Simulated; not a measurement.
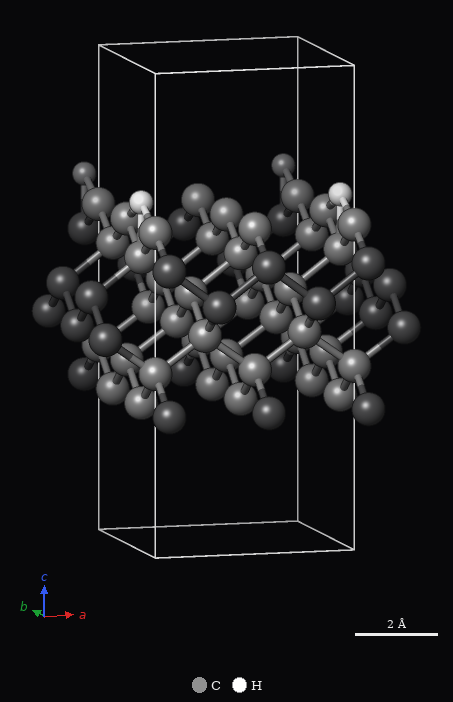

*The structure as given in the input (ball-and-stick view of the cell of the calculation, with the vacuum cut short, seen slightly off an axis; neighbours outside the cell are drawn fainter). An atom can appear more than once, as a periodic image.*

Near neighbours in the periodic cell (some may lie outside the picture): C has 2 C at 1.48 to 1.55 Å; C has 4 C at 1.48 to 1.57 Å; C has 4 C at 1.48 to 1.57 Å and 1 H at 1.35 Å; C has 2 C at 1.48 Å and 1 H at 1.39 Å; H has 3 C at 1.35 to 1.39 Å.

## Geometry relaxation, with input and output: C24H (part 1 of 5)

- system: C24H (slab, 25 atoms in the cell)
- method: DFT PBE, scalar-relativistic, plane waves, PAW, PAW set soft_1, spin-polarised

The structure derives from an entry of the Crystallography Open Database. The input holds or restrains some coordinates. Forces given for the steps count only the free coordinates.

Output
```
Engine: dft, x86_64-unknown-linux-gnu
Pseudopotentials: kind: paw
Pseudopotential: C, paw, valence charge 4, recommended cutoff 420 eV (normal), [file]
Pseudopotential: H, paw, valence charge 1, recommended cutoff 420 eV (normal), [file]
Functional definition: PBE
  parameter kappa = 0.804
  parameter beta = 0.06672455060314922
  exchange = pbe_x(kappa = kappa, mu = beta*pi^2/3)
  correlation = pbe_c(beta = beta)
Crystal: 25 atoms, lattice volume = 507.062 Å³
Basis set: ecut = 420 eV, 9935 PW (Γ), exchange–correlation on 72×72×270 points (8 copies of the dense FFT grid, shifted against one another)
Bands: 74, of which v1, the nominal top of the filled ones, is band 49 counted from 1 (48 counted from 0)
Symmetry: 4 space group operations
k-points: 9 of 25
Non-local potential: C, projectors of the file, l = 0: 2, l = 1: 2, l = 2: 1
Non-local potential: H, projectors of the file, l = 0: 2, l = 1: 1
PAW form: soft (Blöchl's): semilocal exchange-correlation on the pseudo side does not see the compensation charge
PAW one-centre angular grid: C, 110 points (default); XC on 64 Gauss nodes
PAW one-centre angular grid: H, 110 points (default); XC on 64 Gauss nodes
Initial density: superposition of atomic densities (neutral atoms: chi_scale 0, normalization atom)
Starting moments: Σ|m| = 1 μB on 1 of 25 sites
Initial wavefunctions: pseudopotential atomic-orbital guess
Functional: x = pbe(κ = 0.804, μ = 0.2195149727645171), c = pbe(β = 0.06672455060314922)
```

The PBE relaxation behind this (25 atoms in its input) took 7.3 min on 2 threads of Intel Xeon Platinum 8488C (Sapphire Rapids), with a peak memory of 1.7 GiB. Command: `dft run input.yaml --threads 2 --pin off --max-ram 6144MiB --backend cpu --events-out ev --progress --plain --runs-dir out`. The host was shared with other jobs. The program was a development build.
